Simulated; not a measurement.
# Heat capacity of RbCl from its phonons

RbCl (space group Fm3̄m, No. 225), with a = 6.698 Å. The phonons behind the curve were computed with PBE by density-functional perturbation theory on 4 × 4 × 4 wavevectors (a plane-wave cutoff of 420 eV and 8 × 8 × 8 k-points), at the computed lattice constants.

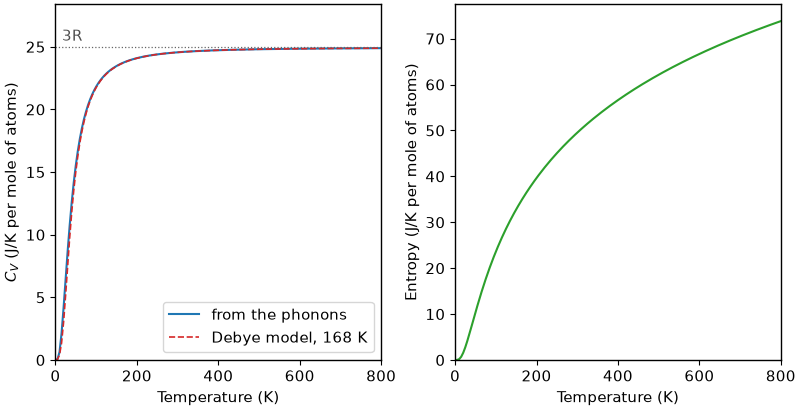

At 300 K the heat capacity is 24.6 J/K per mole of atoms, 98 % of the classical 3R = 24.9. It passes half of the classical value at 40 K. The highest phonon frequency is 161 cm⁻¹, which corresponds to 232 K: far below that temperature the stiffest modes are hardly excited. The dashed line is a Debye model with 168 K, taken from the second moment of the spectrum. It departs most near 25 K, where it is 1.2 J/K lower than the sum over the computed modes. The vibrational entropy at 300 K is 49.5 J/K per mole of atoms. All of this is harmonic, at constant volume.

Run time: 72 s on 4 threads of Arm Neoverse V2, shared host (DFPT phonons, PBE, RbCl, 2 atoms, k-mesh 8×8×8, cutoff 420 eV, q-mesh 4×4×4).
